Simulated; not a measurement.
# SiNO (sextet): correlated methods under varied settings

What do other methods and options give for SiNO (sextet) at this geometry, and how long do they take?

Computed with an electronic-structure code, Gaussian basis. Level: the settings change from run to run.

35 further runs of the same task are left out: 11 for a known fault of the program, 10 that didn't finish, 14 set aside as unsound or not needed. Runs told in other sessions of the task aren't counted.

## Step 1: The geometry

The geometry is a PBE0/def2-TZVP stationary point (not a proven minimum) of the parent state, kept for this charge and spin.

3 atoms, charge 0, spin multiplicity 6.

Atoms are counted from 1 here; the program's logs count them from 0.

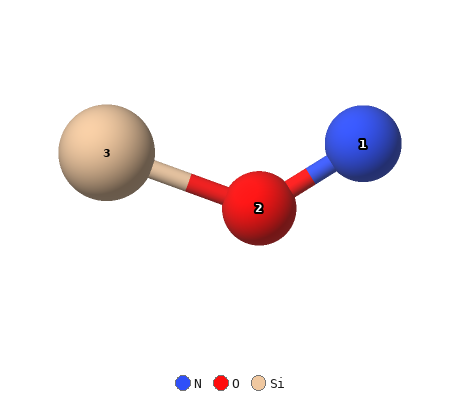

The structure; nitrogen blue, oxygen red, silicon light orange; atoms are numbered from 1 in the order of the file.

## Step 2: CCSDT/6-31G

in.yaml

```yaml
crystal:
  periodic: [false, false, false]
  atoms:
    - {symbol: N, position_ang: [0.000000, -0.294753, 1.597255]}
    - {symbol: O, position_ang: [0.000000, 0.427443, 0.529787]}
    - {symbol: Si, position_ang: [0.000000, -0.096502, -1.098380]}
basis:
  gaussian: {orbitals: 6-31G}
magnetization: {spin_polarized: true, initial_magnetization: 5}
hamiltonian: {xc: {name: B3LYP}, pseudopotentials: {relativity: none}}
correlation: {method: ccsdt, electrons: valence}
scf: {lower_state_search: off}
```

Launch:

```console
$ dft run in.yaml --threads 1 --pin off --events-out ev --progress --plain --max-ram 2393MiB
```

The program printed:

```text
Functional definition: B3LYP
  name "B3LYP"
  cite "Stephens, Devlin, Chabalowski & Frisch, J. Phys. Chem. 98, 11623 (1994) doi:10.1021/j100096a001"
  cite "Becke, Phys. Rev. A 38, 3098 (1988) doi:10.1103/PhysRevA.38.3098"
  cite "Lee, Yang & Parr, Phys. Rev. B 37, 785 (1988) doi:10.1103/PhysRevB.37.785"
  cite "Vosko, Wilk & Nusair, Can. J. Phys. 58, 1200 (1980) doi:10.1139/p80-159"
  parameter a0 = 0.2
  parameter ax = 0.72
  parameter ac = 0.81
  exchange = (1 - a0 - ax)*slater_x + ax*b88_x + a0*exact_x
  correlation = (1 - ac)*vwn_rpa_c + ac*lyp_c
these checks for a lower state are left out or cut short: stability, starts, cluster_reference, orbital_swaps, neighbouring_geometries, increment
639 factors; integrals over basis functions are off by at most 3.6e-8 eV
mean field evaluation 1: about -11402.6263 eV, gradient 1.7e1 eV
mean field evaluation 2: about -11402.6948 eV, gradient 1.7e1 eV
mean field evaluation 4: about -11404.0049 eV, gradient 3.3e0 eV
mean field evaluation 8: about -11404.0670 eV, gradient 1.1e-1 eV
mean field evaluation 16: about -11404.0671 eV, gradient 2.6e-6 eV
mean field -11404.06712819 eV, -419.0917370066 hartree, gradient 2.6e-6 eV, S^2 8.756236; 0 other end points of the search recorded, 0 dependent functions left out
7 core orbitals not correlated: weight in the atoms' cores, before any rotation towards them, 1.000 or more for the frozen orbitals, at most 0.000 for the correlated occupied ones
reference -11372.35673236 eV, -417.9264014538 hartree; 10, 5 occupied and 14, 19 virtual orbitals, 639 factors
second order -5.85063198 eV of doubles, -0.41854070 eV of singles
cycle   1  -5.78419062 eV  change    4.8e-1 eV  update   9.4e-2
cycle   2  -6.13609812 eV  change   -3.5e-1 eV  update   5.3e-2
cycle   3  -6.30464259 eV  change   -1.7e-1 eV  update   1.5e-2
cycle   4  -6.30922124 eV  change   -4.6e-3 eV  update   5.4e-3
cycle   5  -6.30624171 eV  change    3.0e-3 eV  update   3.0e-3
cycle   6  -6.30635516 eV  change   -1.1e-4 eV  update   1.5e-3
cycle   7  -6.30665806 eV  change   -3.0e-4 eV  update   7.1e-4
cycle   8  -6.30661235 eV  change    4.6e-5 eV  update   3.3e-4
cycle   9  -6.30642172 eV  change    1.9e-4 eV  update   1.6e-4
cycle  10  -6.30640080 eV  change    2.1e-5 eV  update   7.9e-5
cycle  11  -6.30643945 eV  change   -3.9e-5 eV  update   4.0e-5
cycle  12  -6.30639882 eV  change    4.1e-5 eV  update   2.1e-5
cycle  13  -6.30641844 eV  change   -2.0e-5 eV  update   9.4e-6
cycle  14  -6.30641684 eV  change    1.6e-6 eV  update   4.2e-6
cycle  15  -6.30641862 eV  change   -1.8e-6 eV  update   2.2e-6
cycle  16  -6.30642204 eV  change   -3.4e-6 eV  update   1.2e-6
cycle  17  -6.30642199 eV  change    4.4e-8 eV  update   6.1e-7
Total energy: -11378.66315435 eV, -418.1581581874 hartree
Checks for a lower state left out: stability, starts, cluster_reference, orbital_swaps, neighbouring_geometries, increment
```

It took 3.9 s on 1 thread of Arm Neoverse V1, shared host.

From the report: ⟨S²⟩ of the determinant 8.756 (pure sextet: 8.75); correlation -6.3064 eV; T1 0.023; largest double amplitude 0.03. The orbitals are Kohn-Sham ones, so correlation energy and T1 don't compare with those on Hartree-Fock orbitals.

## Step 3: CASSCF(7,6)/cc-pVDZ

in.yaml

```yaml
crystal:
  periodic: [false, false, false]
  atoms:
    - {symbol: N, position_ang: [0.000000, -0.294753, 1.597255]}
    - {symbol: O, position_ang: [0.000000, 0.427443, 0.529787]}
    - {symbol: Si, position_ang: [0.000000, -0.096502, -1.098380]}
basis:
  gaussian: {orbitals: cc-pVDZ}
magnetization: {spin_polarized: false, initial_magnetization: 5}
hamiltonian: {pseudopotentials: {relativity: none}}
correlation: {active_space: {window: {electrons: 7, orbitals: 6}}}
scf: {lower_state_search: off}
```

Same command.

The program printed:

```text
Functional definition: HF
  name "HF"
  cite "Fock, Z. Phys. 61, 126 (1930) doi:10.1007/BF01340294"
  parent pbe
  exchange = exact_x
  correlation = 0
these checks for a lower state are left out or cut short: stability, starts, cluster_reference, orbital_swaps, neighbouring_geometries, increment
452 factors; integrals over basis functions are off by at most 1.1e-3 eV
mean field evaluation 1: about -11373.2397 eV, gradient 1.5e1 eV
mean field evaluation 2: about -11373.3450 eV, gradient 1.5e1 eV
mean field evaluation 4: about -11375.3320 eV, gradient 2.6e0 eV
mean field evaluation 8: about -11375.3937 eV, gradient 4.4e-1 eV
mean field -11375.39475637 eV, -418.0380467771 hartree, gradient 9.5e-6 eV, S^2 8.750000; 0 other end points of the search recorded, 0 dependent functions left out
reference -11375.39475637 eV, -418.0380467771 hartree; 17, 12 occupied and 29, 34 virtual orbitals, 452 factors
state -11375.39475637 eV, -418.0380467771 hartree
Total energy: -11375.39475637 eV, -418.0380467771 hartree
Checks for a lower state left out: stability, starts, cluster_reference, orbital_swaps, neighbouring_geometries, increment
```

Wall time 0.3 s (1 thread of Arm Neoverse V1, shared host).

From the report: 6 determinants; active occupations 2.00, 1.00, 1.00, 1.00, 1.00, 1.00. With so small a space the active step adds no correlation: the energy is the mean field's.

## Step 4: CASSCF(9,7)/cc-pVDZ

Edit in.yaml of step 3 so:

```diff
@@ -9,4 +9,3 @@
 magnetization: {spin_polarized: false, initial_magnetization: 5}
-hamiltonian: {pseudopotentials: {relativity: none}}
-correlation: {active_space: {window: {electrons: 7, orbitals: 6}}}
-scf: {lower_state_search: off}
+correlation: {active_space: {window: {electrons: 9, orbitals: 7}}}
+accuracy: high
```

The command is unchanged.

The program printed:

```text
Functional definition: HF
  name "HF"
  cite "Fock, Z. Phys. 61, 126 (1930) doi:10.1007/BF01340294"
  parent pbe
  exchange = exact_x
  correlation = 0
943 factors; integrals over basis functions are off by at most 3.2e-9 eV
mean field evaluation 1: about -11373.2410 eV, gradient 1.5e1 eV
mean field evaluation 2: about -11373.3449 eV, gradient 1.5e1 eV
mean field evaluation 4: about -11375.3335 eV, gradient 2.6e0 eV
mean field evaluation 8: about -11375.3939 eV, gradient 4.5e-1 eV
mean field evaluation 16: about -11375.3950 eV, gradient 3.1e-7 eV
mean field -11375.39496271 eV, -418.0380543599 hartree, gradient 1.9e-8 eV, S^2 8.750000; 0 other end points of the search recorded, 0 dependent functions left out
reference -11375.39496271 eV, -418.0380543599 hartree; 17, 12 occupied and 29, 34 virtual orbitals, 943 factors
state -11375.45325706 eV, -418.0401966379 hartree
Total energy: -11375.45325706 eV, -418.0401966379 hartree
```

Wall time 2.1 s (1 thread of Arm Neoverse V1, shared host).

From the report: 21 determinants; active occupations 2.00, 2.00, 1.00, 1.00, 1.00, 1.00, 1.00.

## Step 5: NEVPT2(9,8)/cc-pVDZ

Edit in.yaml of step 4 so:

```diff
@@ -9,3 +9,3 @@
 magnetization: {spin_polarized: false, initial_magnetization: 5}
-correlation: {active_space: {window: {electrons: 9, orbitals: 7}}}
-accuracy: high
+correlation: {method: sc_nevpt2, electrons: outside_noble_gas, active_space: {window: {electrons: 9, orbitals: 8}}}
+scf: {lower_state_search: full}
```

The command is unchanged.

The program printed:

```text
Functional definition: HF
  name "HF"
  cite "Fock, Z. Phys. 61, 126 (1930) doi:10.1007/BF01340294"
  parent pbe
  exchange = exact_x
  correlation = 0
452 factors; integrals over basis functions are off by at most 1.1e-3 eV
mean field evaluation 1: about -11373.2397 eV, gradient 1.5e1 eV
mean field evaluation 2: about -11373.3450 eV, gradient 1.5e1 eV
mean field evaluation 4: about -11375.3320 eV, gradient 2.6e0 eV
mean field evaluation 8: about -11375.3937 eV, gradient 4.4e-1 eV
mean field evaluation 16: about -11291.9792 eV, gradient 6.1e1 eV
mean field evaluation 32: about -11275.9132 eV, gradient 6.8e1 eV
mean field evaluation 64: about -11270.0431 eV, gradient 7.4e1 eV
mean field evaluation 96: about -11315.9971 eV, gradient 1.1e2 eV
mean field evaluation 128: about -11325.4167 eV, gradient 8.6e1 eV
mean field evaluation 160: about -11375.3908 eV, gradient 7.9e-1 eV
mean field evaluation 192: about -11371.3168 eV, gradient 4.8e0 eV
mean field evaluation 224: about -11375.3948 eV, gradient 9.5e-6 eV
mean field -11375.39475637 eV, -418.0380467771 hartree, gradient 9.5e-6 eV, S^2 8.750000; 5 other end points of the search recorded, 0 dependent functions left out
reference -11375.39475637 eV, -418.0380467771 hartree; 17, 12 occupied and 29, 34 virtual orbitals, 452 factors
state -11376.29184268 eV, -418.0710140908 hartree
state -11376.29184268 eV, -418.0710140908 hartree; corrected -11383.99930224 eV, -418.3542580056 hartree
Total energy: -11383.99930224 eV, -418.3542580056 hartree
```

Wall time 2.3 s (1 thread of Arm Neoverse V1, shared host).

From the report: 114 determinants; active occupations 1.99, 1.97, 1.01, 1.00, 1.00, 1.00, 1.00, 0.03.

## Step 6: HF (UHF)/STO-3G

in.yaml

```yaml
crystal:
  periodic: [false, false, false]
  atoms:
    - {symbol: N, position_ang: [0.000000, -0.294753, 1.597255]}
    - {symbol: O, position_ang: [0.000000, 0.427443, 0.529787]}
    - {symbol: Si, position_ang: [0.000000, -0.096502, -1.098380]}
basis:
  gaussian: {orbitals: STO-3G, fitting: {mean_field: def2-universal-jkfit}}
magnetization: {spin_polarized: true, initial_magnetization: 5}
hamiltonian: {xc: hf}
output: {forces: true, orbitals: {seedname: orbitals}}
```

Same command.

The program printed:

```text
Functional definition: HF
  name "HF"
  cite "Fock, Z. Phys. 61, 126 (1930) doi:10.1007/BF01340294"
  parent pbe
  exchange = exact_x
  correlation = 0
282 factors; integrals over basis functions are off by at most 7.5e-3 eV
mean field evaluation 1: about -11235.2778 eV, gradient 1.4e1 eV
mean field evaluation 2: about -11237.0189 eV, gradient 7.8e0 eV
mean field evaluation 4: about -11237.7883 eV, gradient 1.5e0 eV
mean field evaluation 8: about -11237.8794 eV, gradient 1.0e-5 eV
mean field -11237.87941460 eV, -412.9844511784 hartree, gradient 1.0e-5 eV, S^2 8.756579; 0 other end points of the search recorded, 0 dependent functions left out
the calculation of the forces begins
reference -11237.87941460 eV, -412.9844511784 hartree; 17, 12 occupied and 2, 7 virtual orbitals, 282 factors
Total energy: -11237.87941460 eV, -412.9844511784 hartree
Atom 0 at     0.000000    -0.294753     1.597255 Å, force    -0.000000    -3.316639     3.332886 eV/Å
Atom 1 at     0.000000     0.427443     0.529787 Å, force     0.000000     4.095396    -3.076107 eV/Å
Atom 2 at     0.000000    -0.096502    -1.098380 Å, force    -0.000000    -0.778757    -0.256779 eV/Å
Dipole moment:     0.000000    -0.119604    -0.785569 e Å
```

Run time: 0.12 s. Hardware: 1 thread of Arm Neoverse V1, shared host.

From the report: ⟨S²⟩ of the determinant 8.757 (pure sextet: 8.75).

(Part 1 of 2 ends here.)
